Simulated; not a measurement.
## Al: single-point calculation (part 1 of 2)

System: Al (defect cell, 63 atoms in the cell).
Method: DFT PBE, scalar-relativistic, plane waves, PAW, spin-polarised.

The structure derives from an entry of the Crystallography Open Database.

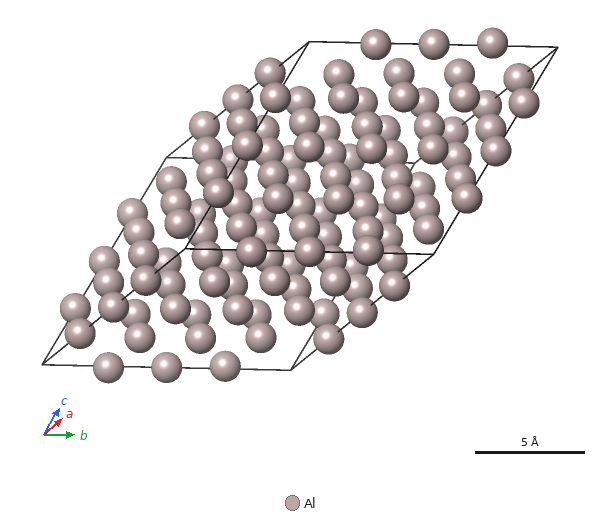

Figure 1. The structure (spheres-only view of the cell of the calculation, seen at an oblique angle). An atom can appear more than once, as a periodic image.

The input:
```yaml
crystal:
  lattice:
    - [0.0, 8.09922, 8.09922]
    - [8.09922, 0.0, 8.09922]
    - [8.09922, 8.09922, 0.0]
  atoms:
    - { symbol: Al, position: [-0.0011038017, -0.0013834826, 0.2720836458], spin: 0.01 }
    - { symbol: Al, position: [-0.0017128016, 0.0013420871, 0.5003230285] }
    - { symbol: Al, position: [-0.000970127, -0.0010619606, 0.7304320575], spin: 0.01 }
    - { symbol: Al, position: [-0.0049028256, 0.2721579146, -0.0042977131], spin: 0.02 }
    - { symbol: Al, position: [-0.0034346051, 0.2506867815, 0.2517859293] }
    - { symbol: Al, position: [-0.0033387168, 0.2507420246, 0.5006018059] }
    - { symbol: Al, position: [-0.0046442724, 0.2717741731, 0.7368592534], spin: 0.02 }
    - { symbol: Al, position: [-0.0005502172, 0.5017056535, 0.0004511008], spin: 0.01 }
    - { symbol: Al, position: [-0.0022945131, 0.4922573335, 0.2549378884], spin: 0.01 }
    - { symbol: Al, position: [-0.0004649319, 0.5015865467, 0.4984431379], spin: 0.01 }
    - { symbol: Al, position: [0.0017717586, 0.5061493, 0.7459644994], spin: 0.01 }
    - { symbol: Al, position: [0.0074311191, 0.7288443359, 0.007912598], spin: 0.01 }
    - { symbol: Al, position: [0.0074464357, 0.7287250052, 0.2559612401], spin: 0.01 }
    - { symbol: Al, position: [0.002722532, 0.7462982408, 0.5001043106] }
    - { symbol: Al, position: [0.0029017909, 0.7463682564, 0.750937596] }
    - { symbol: Al, position: [0.2715262544, -0.0021411692, -0.0013514305], spin: 0.01 }
    - { symbol: Al, position: [0.2532158578, -0.0041928605, 0.2534457681], spin: 0.02 }
    - { symbol: Al, position: [0.253255606, -0.0042237243, 0.4973527862], spin: 0.02 }
    - { symbol: Al, position: [0.2710807251, -0.0018221241, 0.7318268168], spin: 0.01 }
    - { symbol: Al, position: [0.251561449, 0.2505284513, -0.0030837939] }
    - { symbol: Al, position: [0.251943887, 0.2441894229, 0.251838924], spin: 0.01 }
    - { symbol: Al, position: [0.2516538763, 0.2506238671, 0.5008694936] }
    - { symbol: Al, position: [0.2464226983, 0.2455492065, 0.7540874364], spin: 0.01 }
    - { symbol: Al, position: [0.2548517979, 0.4921569952, -0.0019604177], spin: 0.01 }
    - { symbol: Al, position: [0.2548312817, 0.4923256474, 0.2548230462], spin: 0.01 }
    - { symbol: Al, position: [0.2490209112, 0.4991296646, 0.4997484659], spin: 0.01 }
    - { symbol: Al, position: [0.2487706434, 0.4991695805, 0.7522245478], spin: 0.01 }
    - { symbol: Al, position: [0.2553278829, 0.7299135559, 0.0073742352], spin: 0.01 }
    - { symbol: Al, position: [0.2456801921, 0.7563325828, 0.2469266459], spin: 0.01 }
    - { symbol: Al, position: [0.2441334546, 0.7528074363, 0.5014912029], spin: 0.01 }
    - { symbol: Al, position: [0.2457129586, 0.7563941049, 0.7510954339], spin: 0.01 }
    - { symbol: Al, position: [0.4991761333, 0.00136552, -0.0010929899] }
    - { symbol: Al, position: [0.4965855827, -0.0040795552, 0.2536431126], spin: 0.02 }
    - { symbol: Al, position: [0.4991003396, 0.0013730942, 0.5006404994] }
    - { symbol: Al, position: [0.5040162302, 0.0020826382, 0.7469275496], spin: 0.02 }
    - { symbol: Al, position: [0.5000893906, 0.250638894, -0.0028319206] }
    - { symbol: Al, position: [0.5003408954, 0.2507264707, 0.2519860317] }
    - { symbol: Al, position: [0.4998426345, 0.2472098004, 0.5003248981] }
    - { symbol: Al, position: [0.499911673, 0.2470437246, 0.752668457] }
    - { symbol: Al, position: [0.4975628645, 0.5021017946, 0.0002182721], spin: 0.01 }
    - { symbol: Al, position: [0.4994537589, 0.4991067651, 0.2494944514], spin: 0.01 }
    - { symbol: Al, position: [0.4986089867, 0.5010899197, 0.5002558062] }
    - { symbol: Al, position: [0.4995003968, 0.4991447516, 0.7518913536], spin: 0.01 }
    - { symbol: Al, position: [0.4997083832, 0.7461474577, 0.0031639909] }
    - { symbol: Al, position: [0.5011784061, 0.7528362989, 0.2443771646], spin: 0.01 }
    - { symbol: Al, position: [0.5011273234, 0.7526868018, 0.5016323225], spin: 0.01 }
    - { symbol: Al, position: [0.4994558171, 0.7461741214, 0.7509463224] }
    - { symbol: Al, position: [0.7300271008, -0.0016344588, -0.0009725448], spin: 0.01 }
    - { symbol: Al, position: [0.7297666454, -0.0015994367, 0.2727259399], spin: 0.01 }
    - { symbol: Al, position: [0.7466166574, 0.0019635693, 0.504445873], spin: 0.02 }
    - { symbol: Al, position: [0.7466746652, 0.0020251711, 0.7470241839], spin: 0.02 }
    - { symbol: Al, position: [0.7363307462, 0.272676445, -0.004538497], spin: 0.02 }
    - { symbol: Al, position: [0.7533327615, 0.2451246803, 0.2473628753], spin: 0.01 }
    - { symbol: Al, position: [0.7524125939, 0.2469235393, 0.5003001067] }
    - { symbol: Al, position: [0.7531619201, 0.2453197795, 0.7542508564], spin: 0.01 }
    - { symbol: Al, position: [0.7458645199, 0.5061130262, 0.0019421535], spin: 0.01 }
    - { symbol: Al, position: [0.7514357594, 0.499182964, 0.2494853092], spin: 0.01 }
    - { symbol: Al, position: [0.7513321237, 0.4991494745, 0.4999063209], spin: 0.01 }
    - { symbol: Al, position: [0.7458914119, 0.5059780898, 0.7460087782], spin: 0.01 }
    - { symbol: Al, position: [0.7506054606, 0.7462912637, 0.0031583877] }
    - { symbol: Al, position: [0.7503317543, 0.7565272477, 0.2465572309], spin: 0.01 }
    - { symbol: Al, position: [0.7505867023, 0.7461439904, 0.4998731468] }
    - { symbol: Al, position: [0.7493903878, 0.7525354846, 0.748968519], spin: 0.01 }
magnetization:
  spin_polarized: true
basis:
  ecutwfc: 420
  fft_grid_basis: typed
kpoints:
  mp_grid: { grid: [1, 1, 1] }
hamiltonian:
  xc: pbe
  pseudopotentials: { kind: paw }
scf:
  occupations: { method: gaussian, width: 0.05 }
  n_extra_bands: 23
output:
  forces: true
  stress: false
  eigenvalues: true
  bader: false
  write_density: false
  volumetric_format: npy
  populations: true
  band_densities:
    - { e_range: [-0.68, -0.07] }
    - { e_range: [0.07, 0.68] }
    - { e_range: [-0.67, 0.36] }
    - { e_range: [0.64, 0.88] }
    - { e_range: [-1.24, -0.96] }
    - { e_range: [1.4, 2.28] }
  dos:
    e_range: [-30, 8]
    de: 0.02
    method: { smearing: { sigma: 0.03, scheme: gaussian } }
    projected: { site_lists: { Al: [Al] } }
checkpoint:
  read: start.run
  write: ck
  compress: false
  write_wavefunctions: false
  write_every: 100000
```

Run as:
```bash
dft run input.yaml --threads 4 --pin off --max-ram 10240MiB --backend cpu --events-out ev --progress --plain --runs-dir out
```

Output:
```
Warning: the band count 118 (scf.n_extra_bands) hosts the net moment |M| = 0.5300 μB (N_el = 189) but caps the reachable moment at 2·n_bands − N_el = 47.0000 μB, below the 158 bands that the automatic rule leaves for it — a moment growing past the seed, or the majority channel's smearing tail, pins there with fewer empty majority states than that count leaves; raise or omit scf.n_extra_bands unless the cap is intended
Warning: checkpoint.read: spin seed differs: saved e1e04d97c5a9…, current 0e0a3e679744…; the loaded state replaces the seed-built initial guess (but the starting_ns of a DFT+U solve that opens without the state's occupation matrices), so the run may converge into the producing seed's basin, or, where the symmetry group that follows from this deck's starting moments and starting_ns does not hold the saved magnetisation, lose that magnetisation at its first build. Where atoms have moved since the state was saved, this difference can also decide whether moments are moved with them. A self-consistent run of this deck without the state starts from its starting moments and, under a DFT+U term, its starting_ns
scf.n_extra_bands = 23 over 95 filled bands (N_el = 189.0): the run solves 118 bands
Engine: dft, aarch64-unknown-linux-gnu
Pseudopotentials: kind: paw
Pseudopotential: Al, paw, valence charge 3, recommended cutoff 420 eV (normal), Al.paw
Functional definition: PBE
  parameter kappa = 0.804
  parameter beta = 0.06672455060314922
  exchange = pbe_x(kappa = kappa, mu = beta*pi^2/3)
  correlation = pbe_c(beta = beta)
Crystal: 63 atoms, lattice volume = 1062.575 Å³
Basis set: ecut = 420 eV, 20827 PW (Γ), exchange–correlation on 160×160×160 points (8 copies of the dense FFT grid, shifted against one another)
Bands: 118, of which v1, the nominal top of the filled ones, is band 95 counted from 1 (94 counted from 0)
Symmetry: 1 space group operations
Space group: P1 (ITA 1), of the structure as read, at distance tolerance 1.0e-4 Å
Magnetic group: BNS 1.1 (UNI 1), of the structure as read, at distance tolerance 1.0e-4 Å
k-points: 1
Non-local potential: Al, projectors of the file, l = 0: 2, l = 1: 2, l = 2: 1
PAW form: soft (Blöchl's): semilocal exchange-correlation on the pseudo side does not see the compensation charge
PAW one-centre angular grid: Al, 110 points (default); XC on 64 Gauss nodes
Initial density: read from a saved state, or passed on in memory by an earlier SCF of this step, an earlier step, the calling program or the single point that the run made first
Stability of the state it starts from, as read at its close in the collinear treatment: not read negative (Ritz values of 1 − χ₀K, real part plus size of imaginary part, from 0.55 to 0.63, by its mixing steps under no symmetry); its run was given moments
Starting moments: Σ|m| = 0.53 μB on 44 of 63 sites; this step starts from the density that it was given
Initial wavefunctions: pseudopotential atomic-orbital guess
Functional: x = pbe(κ = 0.804, μ = 0.2195149727645171), c = pbe(β = 0.06672455060314922)
iter 1 solved again at ethr=1.18e-7 eV; its pass at ethr=3.10e-3 eV (dr2=2.23e-4 eV) is discarded
```

Run time: the run behind this (63 atoms in its input, 3 SCF iterations) needed 18 s of wall time on 4 threads of Arm Neoverse V2, with a peak memory of 2 GiB. The machine was shared, so the time is rough. The program was a development build.
